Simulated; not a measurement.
# ε₂ of PbS by LDA, r²SCAN and PBE

Galena (PbS) in the cubic space group Fm3̄m, with a = 5.931 Å. The same cell was run with LDA, r²SCAN and PBE on 8 × 8 × 8 k-points, for independent particles. The plot shows ε₂.

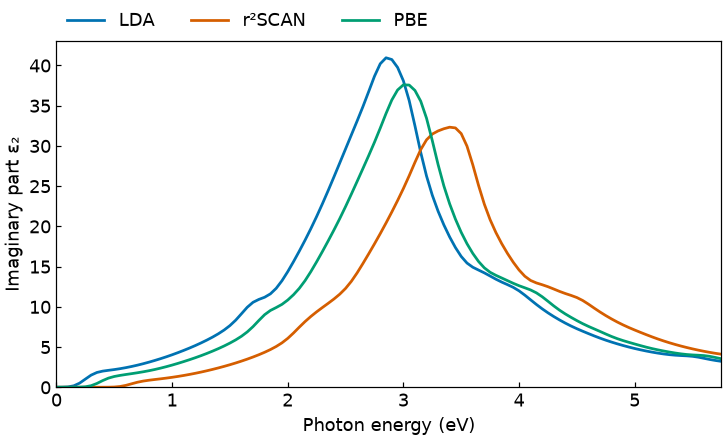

| functional | smallest vertical gap (eV) | ε∞ | one peak of ε₂ (eV) |
| --- | --- | --- | --- |
| LDA | 0.23 | 20.72 | 2.9 |
| r²SCAN | 0.61 | 14.49 | 3.4 |
| PBE | 0.36 | 17.87 | 3.0 |

r²SCAN opens the widest vertical gap, 0.61 eV, 0.38 eV more than LDA, and has the lowest ε∞. Small bumps can be left over from the k-mesh. Local fields are left out. These functionals as a rule give too small a gap, while the missing spin–orbit coupling, sizeable for Pb, as a rule widens it.

Unless a measurement is named, the values are calculated.

Run times and hardware (SCF and optical response, PbS, 2 atoms, k-mesh 7×7×7, dense mesh 8×8×8), all on 4 threads of Intel Xeon Platinum 8488C (Sapphire Rapids), shared host:

| level | cutoff | wall time |
| --- | --- | --- |
| PBE | 420 eV | 3.7 s |
| LDA | 420 eV | 6.2 s |
| r2SCAN | 500 eV | 8.8 s |
